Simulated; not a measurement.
**CeCu2Ge2 (I4/mmm): electron–phonon coupling and resistivity**

Wanted: the electron–phonon coupling λ, α²F(ω) and the phonon-limited resistivity of CeCu2Ge2 (I4/mmm), on meshes from cheap to dear.

Method: DFT PBEsol, scalar-relativistic, plane waves, PAW, the trivalent lanthanide norm-conserving with 4f in the core; PAW set nc+soft_1.

Experimental background.

For CeCu2Ge2 (bulk), “Growth and Properties of Heavy Fermion CeCu2Ge2 and CeFe2Ge2 thin films” (2011, arxiv:1103.5813) quotes earlier work: Sommerfeld coefficient γ (electronic specific heat coefficient) 220 mJ/(mol K²).

Most raw output is cut from this account.

### Step 1. Starting point

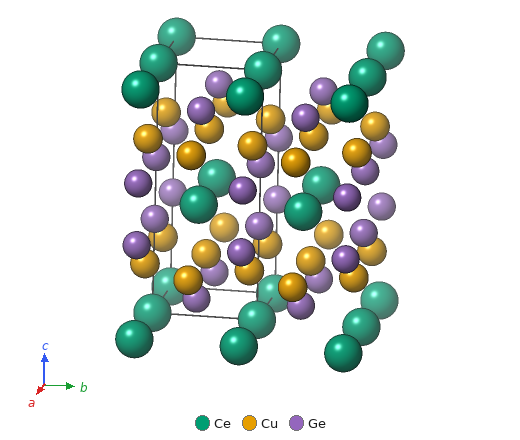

The starting structure, seen slightly off an axis (cerium teal, copper orange, germanium purple). 2×2×1 cells are drawn. This picture shows the conventional cell, with its axes. Some periodic images of atoms are drawn too.

### Step 2. Relaxing cell and atoms

The structure is brought to rest under this functional.

input.yaml

```yaml
crystal:
  lattice:
    - [-2.0783710154, 2.0783710154, 5.0627284256]
    - [2.0783710154, -2.0783710154, 5.0627284256]
    - [2.0783710154, 2.0783710154, -5.0627284256]
  atoms:
    - { symbol: Ce, position: [0.0, 0.0, 0.0] }
    - { symbol: Cu, position: [0.25, 0.75, 0.5] }
    - { symbol: Cu, position: [0.75, 0.25, 0.5] }
    - { symbol: Ge, position: [0.62375377, 0.62375377, 0.0] }
    - { symbol: Ge, position: [0.37624623, 0.37624623, 0.0] }
kpoints:
  mp_grid: { grid: [8, 8, 8] }
hamiltonian:
  xc: pbesol
  pseudopotentials:
    kind: paw
    paw:
      Ce: "pseudopotentials/pbe/nc/lanthanide_3plus/Ce.nc.paw"
      folder: soft_1
    xc_functional: pbe
scf:
  occupations: { method: gaussian, width: 0.1 }
output:
  forces: true
  stress: true
  eigenvalues: true
relax:
  adjacent_minimum: "off"
  f_tol: 0.005
  max_steps: 80
  cell: { stress_tol: 0.05 }
```

Run with:

```bash
> dft run input.yaml --threads 8 --pin off --max-ram 20480MiB --backend cpu --events-out ev --progress --plain --runs-dir out
```

The job ended after 25 s (8 threads of Arm Neoverse V2, shared host; peak memory 0.92 GiB; 3.1 min of CPU time).

The files freeze the 4f shell of Ce into the core, so its moment is left out.

Step by step:

| step | energy less that of the first step (eV) | largest force component (eV/Å) | pressure (GPa) | volume (Å³) |
| --- | --- | --- | --- | --- |
| 1 | 0.0000 | 0.2307 | -0.63 | 87.48 |
| 2 | -0.0047 | 0.1141 | -0.29 | 87.23 |
| 3 | -0.0060 | 0.0137 | -0.03 | 87.07 |
| 4 | -0.0061 | 0.0020 | 0.04 | 87.00 |
| 5* | -0.0061 | 0.0020 | 0.04 | 87.00 |
| 6 | -0.0061 | 0.0002 | -0.01 | 87.05 |
| 7* | -0.0061 | 0.0002 | -0.01 | 87.05 |

Relaxation steps marked * repeat the geometry before them on a plane-wave basis chosen anew for their cell, so energy and pressure can jump there.

Forces are held to the 16 operations that the run works with; a distortion that breaks them can't arise in this run.

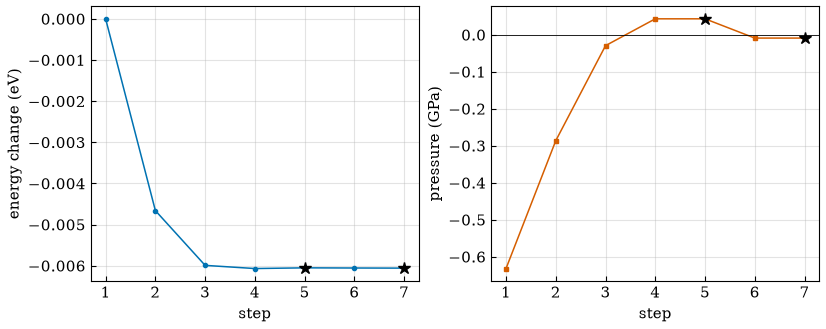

Energy and pressure along the relaxation. Stars mark steps on a basis chosen anew.

| conventional cell, symmetrised | before | after | change |
| --- | --- | --- | --- |
| a (Å) | 4.157 | 4.162 | +0.1 % |
| b (Å) | 4.157 | 4.162 | +0.1 % |
| c (Å) | 10.125 | 10.048 | -0.8 % |
| volume (Å³/atom) | 17.50 | 17.41 | -0.5 % |

The atoms that moved most (Å, as changes of fractional coordinates times the final cell):

| atom | dx | dy | dz | length |
| --- | --- | --- | --- | --- |
| Ge4 | 0.000 | 0.000 | 0.021 | 0.021 |
| Ge5 | 0.000 | 0.000 | -0.021 | 0.021 |

Final coordinates:

```xyz
5
Lattice="-2.0812 2.0812 5.0242 2.0812 -2.0812 5.0242 2.0812 2.0812 -5.0242" Properties=species:S:1:pos:R:3 pbc="T T T"
Ce    0.0000    0.0000    0.0000
Cu    2.0812    0.0000    2.5121
Cu    0.0000    2.0812    2.5121
Ge    0.0000    0.0000    6.2885
Ge    0.0000    0.0000    3.7599
```

Numbers from this step:

```
pressure          : -0.009054 GPa
volume per atom   : 17.41 Å³/atom
metallic on mesh  : yes
gap on the k-mesh : 0 eV
```

The largest force is now 2.3e-4 eV/Å and the largest stress component 0.011 GPa.

### Step 3. Tight relaxation

Residual forces and stress shift phonon frequencies, so the cell is relaxed again, with tight thresholds and the mesh and smearing of this input.

input.yaml, the sections that differ from step 2:

```yaml
crystal:
  lattice:
    - [-2.0811925406, 2.0811925406, 5.0241810719]
    - [2.0811925406, -2.0811925406, 5.0241810719]
    - [2.0811925406, 2.0811925406, -5.0241810719]
  atoms:
    - { symbol: Ce, position: [0.0, 0.0, 0.0] }
    - { symbol: Cu, position: [0.25, 0.75, 0.5] }
    - { symbol: Cu, position: [0.75, 0.25, 0.5] }
    - { symbol: Ge, position: [0.6258211095, 0.6258211095, 0.0] }
    - { symbol: Ge, position: [0.3741788905, 0.3741788905, 0.0] }
kpoints:
  mp_grid: { grid: [10, 10, 10] }
scf:
  occupations: { method: methfessel_paxton, width: 0.2 }
relax:
  adjacent_minimum: "off"
  f_tol: 0.001
  max_steps: 60
  cell: { stress_tol: 0.01 }
# hamiltonian, output: as in step 2
```

Elapsed: 29 s, on 8 threads; peak memory 1.1 GiB; 3.8 min of CPU time.

Relaxation path:

| step | energy less that of the first step (eV) | largest force component (eV/Å) | pressure (GPa) | volume (Å³) |
| --- | --- | --- | --- | --- |
| 1 | 0.0000 | 0.0713 | -0.01 | 87.05 |
| 2 | -0.0019 | 0.0354 | 0.14 | 86.90 |
| 3 | -0.0022 | 0.0039 | -0.03 | 87.01 |
| 4 | -0.0022 | 0.0005 | 0.00 | 86.98 |
| 5 | -0.0022 | 0.0005 | 0.00 | 86.98 |

The log counts 1 steps on a newly chosen plane-wave basis, not all of them marked here; energy and pressure can jump at such steps.

| conventional cell, symmetrised | before | after | change |
| --- | --- | --- | --- |
| a (Å) | 4.162 | 4.146 | -0.4 % |
| b (Å) | 4.162 | 4.146 | -0.4 % |
| c (Å) | 10.048 | 10.120 | +0.7 % |
| volume (Å³/atom) | 17.41 | 17.40 | -0.1 % |

The atoms that moved most (Å, as changes of fractional coordinates times the final cell):

| atom | dx | dy | dz | length |
| --- | --- | --- | --- | --- |
| Ge4 | 0.000 | 0.000 | -0.011 | 0.011 |
| Ge5 | 0.000 | 0.000 | 0.011 | 0.011 |

Numbers from this step:

| Item | Value |
| --- | --- |
| pressure | 0.004756 GPa |
| volume per atom | 17.40 Å³/atom |

The largest force is now 5.1e-4 eV/Å and the largest stress component 0.0068 GPa, small enough for phonons.

### Step 4. Phonons: q 2×2×2, k 6×6×6

Couplings are defined for a stable lattice alone, so phonons come first.

input.yaml

```yaml
crystal:
  lattice:
    - [-2.0730779962, 2.0730779962, 5.0599438168]
    - [2.0730779962, -2.0730779962, 5.0599438168]
    - [2.0730779962, 2.0730779962, -5.0599438168]
  atoms:
    - { symbol: Ce, position: [0.0, 0.0, 0.0] }
    - { symbol: Cu, position: [0.25, 0.75, 0.5] }
    - { symbol: Cu, position: [0.75, 0.25, 0.5] }
    - { symbol: Ge, position: [0.624755975, 0.624755975, 0.0] }
    - { symbol: Ge, position: [0.375244025, 0.375244025, 0.0] }
kpoints:
  mp_grid: { grid: [6, 6, 6] }
hamiltonian:
  xc: pbesol
  pseudopotentials:
    kind: paw
    paw:
      Ce: "pseudopotentials/pbe/nc/lanthanide_3plus/Ce.nc.paw"
      folder: soft_1
    xc_functional: pbe
scf:
  occupations: { method: methfessel_paxton, width: 0.2 }
output:
  eigenvalues: true
phonons:
  method: dfpt
  qmesh: [2, 2, 2]
  temperatures: { t_max: 1000, t_step: 50 }
  qpath:
    path:
      - [[0.0, 0.0, 0.0], [0.0, 0.0, 0.5], [0.25, 0.25, 0.25], [0.0, 0.5, 0.0], [0.0, 0.0, 0.0], [0.5, 0.5, -0.5], [0.29196429, 0.70803571, -0.29196429]]
      - [[-0.29196429, 0.29196429, 0.29196429], [0.0, 0.0, 0.0]]
      - [[0.0, 0.0, 0.5], [-0.08392858, 0.08392858, 0.5]]
      - [[0.5, 0.5, -0.08392858], [0.5, 0.5, -0.5]]
    npoints: 10
```

It took 3.8 min on 8 threads; peak memory 2 GiB.

Numbers from this step:

```yaml
zero_point_energy: 0.1410 eV/cell
share_of_imaginary_modes_in_the_plain_interpolation_between_solved_wavevectors: 0
highest_frequency_solved_or_plainly_interpolated: 248.2 cm⁻¹
debye_temperature_second_moment: 302 K
```

Solved on the 2×2×2 mesh alone; all other wavevectors are interpolated. The phonon branches at the labelled points (cm⁻¹):

| point | branch 1 | branch 2 | branch 3 | branch 4 | branch 12 | branch 13 | branch 14 | branch 15 |
| --- | --- | --- | --- | --- | --- | --- | --- | --- |
| Γ | 0 | 0 | 0 | 59 | 214 | 227 | 227 | 240 |
| X | 61 | 100 | 114 | 114 | 207 | 213 | 220 | 248 |
| P | 67 | 97 | 107 | 107 | 206 | 217 | 217 | 248 |
| N | 64 | 78 | 84 | 94 | 211 | 218 | 220 | 239 |
| Γ | 0 | 0 | 0 | 59 | 214 | 227 | 227 | 240 |
| M | 49 | 49 | 86 | 86 | 213 | 229 | 229 | 233 |
| S | 72 | 74 | 81 | 107 | 211 | 217 | 222 | 238 |
| jump to S0 | 72 | 74 | 81 | 107 | 211 | 217 | 222 | 238 |
| Γ | 0 | 0 | 0 | 59 | 214 | 227 | 227 | 240 |
| jump to X | 61 | 100 | 114 | 114 | 207 | 213 | 220 | 248 |
| R | 62 | 96 | 113 | 114 | 211 | 213 | 218 | 247 |
| jump to G | 62 | 96 | 113 | 114 | 211 | 213 | 218 | 247 |
| M | 49 | 49 | 86 | 86 | 213 | 229 | 229 | 233 |

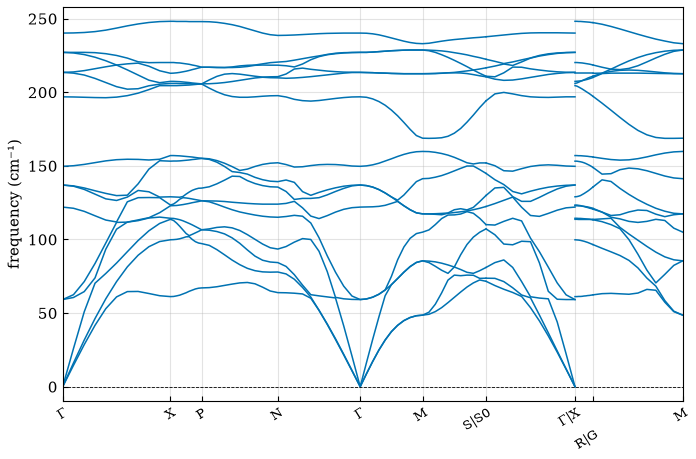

Phonon branches along the path.

Among the solved wavevectors the lowest mode, translations apart, is 48.6 cm⁻¹, so these are real on this k mesh.

### Step 5. Electron–phonon run: q 2×2×2, k 6×6×6, scattering 8×8×8

A first run on coarse meshes.

Edit input.yaml of step 4 so:

```diff
@@ -36 +36,6 @@
     npoints: 10
+  electrical_resistivity:
+    mesh: [8, 8, 8]
+    temperatures: [20.0, 50.0, 80.0, 100.0, 150.0, 200.0, 273.0, 300.0, 400.0, 500.0, 600.0, 800.0]
+  superconductivity: { mesh: [8, 8, 8], eliashberg_equations: false }
+  electron_occupations: "off"
```

It took 5.4 min on 8 threads; peak memory 2 GiB.

This step gave:

| Item | Value |
| --- | --- |
| resistivity at 300 K | 13.82 μΩ cm, mean of the axes |
| coupling constant λ | 0.2776 |
| density of states at the Fermi level | 0.6467 states/eV a spin and cell |
| log mean phonon energy ħω_log | 13.57 meV |
| transport coupling constant λ_tr | 0.2883, 0.2883, 0.2813 (xx, yy, zz) |
| Drude plasma energy | 5.042, 5.042, 4.974 eV (xx, yy, zz) |
| resistivity times mean free path | 16.53, 16.53, 15.77 × 10⁻¹⁶ Ω m² (xx, yy, zz) |
| second-moment phonon energy ħω₂ | 17.03 meV |

Resistivity, by row:

| T (K) | ρ_xx (μΩ cm) | ρ_yy | ρ_zz | ρ by Ziman's lowest order, mean | ρ by relaxation times, mean | within 2 % of the coarser mesh |
| --- | --- | --- | --- | --- | --- | --- |
| 20 | 0.0605 | 0.0605 | 0.07399 | 0.1004 | 0.06918 | no |
| 50 | 1.056 | 1.056 | 1.134 | 1.292 | 1.075 | no |
| 80 | 2.606 | 2.606 | 2.759 | 2.962 | 2.616 | no |
| 100 | 3.717 | 3.717 | 3.917 | 4.105 | 3.719 | no |
| 150 | 6.415 | 6.415 | 6.7 | 6.848 | 6.385 | no |
| 200 | 8.943 | 8.943 | 9.288 | 9.426 | 8.877 | no |
| 273 | 12.43 | 12.43 | 12.83 | 13.02 | 12.3 | no |
| 300 | 13.68 | 13.68 | 14.1 | 14.31 | 13.53 | no |
| 400 | 18.26 | 18.26 | 18.71 | 19.04 | 18.01 | no |
| 500 | 22.75 | 22.75 | 23.22 | 23.71 | 22.4 | no |
| 600 | 27.22 | 27.22 | 27.7 | 28.35 | 26.76 | no |
| 800 | 36.15 | 36.15 | 36.54 | 37.59 | 35.44 | no |

By its own test the run is not converged in the mesh. λ = 0.278 and 13.8 μΩ cm at 300 K. The run's own test puts 49 % between its two finest meshes on the component of the resistivity at 300 K that moves most, so it is not converged. By the run's own test λ moves by 13 % between its two finest scattering meshes.

### Step 6. Electron–phonon run: q 2×2×2, k 8×8×8, scattering 12×12×12

The next rung changes the k mesh of the density and its response; the scattering mesh, which samples the Fermi surface; the phonon self-energy between the q points, now taken in.

Edit input.yaml of step 5 so:

```diff
@@ -12,3 +12,3 @@
 kpoints:
-  mp_grid: { grid: [6, 6, 6] }
+  mp_grid: { grid: [8, 8, 8] }
 hamiltonian:
@@ -37,5 +37,4 @@
   electrical_resistivity:
-    mesh: [8, 8, 8]
+    mesh: [12, 12, 12]
     temperatures: [20.0, 50.0, 80.0, 100.0, 150.0, 200.0, 273.0, 300.0, 400.0, 500.0, 600.0, 800.0]
-  superconductivity: { mesh: [8, 8, 8], eliashberg_equations: false }
-  electron_occupations: "off"
+  superconductivity: { mesh: [12, 12, 12] }
```

Wall time 15 min (8 threads); peak memory 5.4 GiB; 2 h of CPU time.

This step gave:

| Item | Value |
| --- | --- |
| zero point energy | 0.1397 eV/cell |
| highest frequency, solved or plainly interpolated | 246.5 cm⁻¹ |
| Debye temperature (second moment) | 299 K |
| resistivity at 300 K | 12.87 μΩ cm, mean of the axes |
| coupling constant λ | 0.2907 |
| density of states at the Fermi level | 0.644 states/eV a spin and cell |
| log mean phonon energy ħω_log | 13.2 meV |
| transport coupling constant λ_tr | 0.303, 0.303, 0.2929 (xx, yy, zz) |
| Drude plasma energy | 5.076, 5.076, 5.351 eV (xx, yy, zz) |
| resistivity times mean free path | 16.61, 16.61, 14.21 × 10⁻¹⁶ Ω m² (xx, yy, zz) |
| second-moment phonon energy ħω₂ | 16.65 meV |

By its own test the run is not converged in the mesh. λ = 0.291 and 12.9 μΩ cm at 300 K, against 0.278 and 13.8 in the run with q 2×2×2, k 6×6×6, scattering 8×8×8 (+4.7 % and -6.9 %). The run's own test puts 16 % between its two finest meshes on the component of the resistivity at 300 K that moves most, more than that change.

### Step 7. Resistivity: scattering mesh 20×20×20

The next rung changes the scattering mesh, which samples the Fermi surface.

Edit input.yaml of step 6 so:

```diff
@@ -37,4 +37,4 @@
   electrical_resistivity:
-    mesh: [12, 12, 12]
+    mesh: [20, 20, 20]
     temperatures: [20.0, 50.0, 80.0, 100.0, 150.0, 200.0, 273.0, 300.0, 400.0, 500.0, 600.0, 800.0]
-  superconductivity: { mesh: [12, 12, 12] }
+  superconductivity: { mesh: [20, 20, 20] }
```

Wall time 18 min (8 threads); peak memory 5.4 GiB.

This step gave:

* resistivity at 300 K: 12.65 μΩ cm, mean of the axes
* coupling constant λ: 0.2915
* density of states at the Fermi level: 0.6459 states/eV a spin and cell
* log mean phonon energy ħω_log: 13.23 meV
* transport coupling constant λ_tr: 0.3034, 0.3034, 0.2948 (xx, yy, zz)
* Drude plasma energy: 5.126, 5.126, 5.396 eV (xx, yy, zz)
* resistivity times mean free path: 16.49, 16.49, 13.98 × 10⁻¹⁶ Ω m² (xx, yy, zz)
* second-moment phonon energy ħω₂: 16.70 meV

Solved on the 2×2×2 mesh alone; all other wavevectors are interpolated. The phonon branches at the labelled points (cm⁻¹):

| point | branch 1 | branch 2 | branch 3 | branch 4 | branch 12 | branch 13 | branch 14 | branch 15 |
| --- | --- | --- | --- | --- | --- | --- | --- | --- |
| Γ | 0 | 0 | 0 | 56 | 214 | 223 | 224 | 224 |
| X | 61 | 98 | 110 | 113 | 204 | 212 | 219 | 246 |
| P | 66 | 96 | 105 | 105 | 204 | 215 | 215 | 246 |
| N | 64 | 77 | 83 | 92 | 210 | 219 | 221 | 236 |
| Γ | 0 | 0 | 0 | 56 | 214 | 223 | 224 | 224 |
| M | 46 | 46 | 84 | 84 | 209 | 224 | 227 | 227 |
| S | 72 | 73 | 79 | 107 | 210 | 217 | 222 | 236 |
| jump to S0 | 72 | 73 | 79 | 107 | 210 | 217 | 222 | 236 |
| Γ | 0 | 0 | 0 | 56 | 214 | 223 | 224 | 224 |
| jump to X | 61 | 98 | 110 | 113 | 204 | 212 | 219 | 246 |
| R | 62 | 94 | 111 | 112 | 209 | 212 | 217 | 246 |
| jump to G | 62 | 94 | 111 | 112 | 209 | 212 | 217 | 246 |
| M | 46 | 46 | 84 | 84 | 209 | 224 | 227 | 227 |

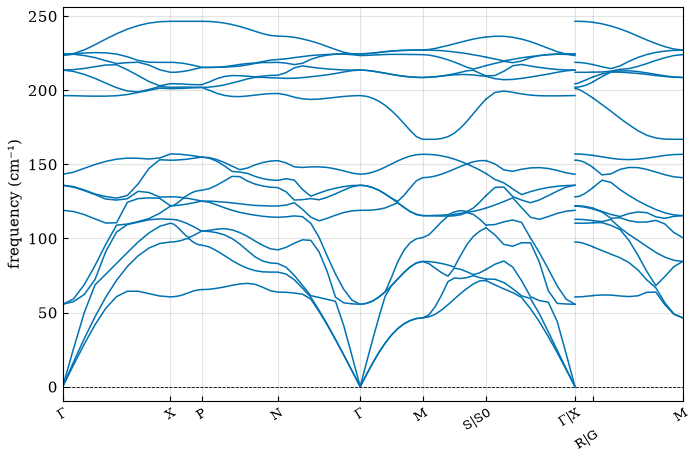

Phonon branches along the path.

By its own test the run is not converged in the mesh. λ = 0.291 and 12.7 μΩ cm at 300 K, against 0.291 and 12.9 in the run with q 2×2×2, k 8×8×8, scattering 12×12×12 (+0.3 % and -1.7 %). The run's own test puts 8 % between its two finest meshes on the component of the resistivity at 300 K that moves most, more than that change.

(Part 1 of 2 ends here.)

[Logs are printed without paths, hosts, clocks, repeated set-up lines and the standing remarks that a program may print on its own settings, such as how far it seeks lower states.]

[Hosts, paths, dates, database ids (printed as entryN), source tags and the programs' standing remarks are cut or masked in the printed files.]
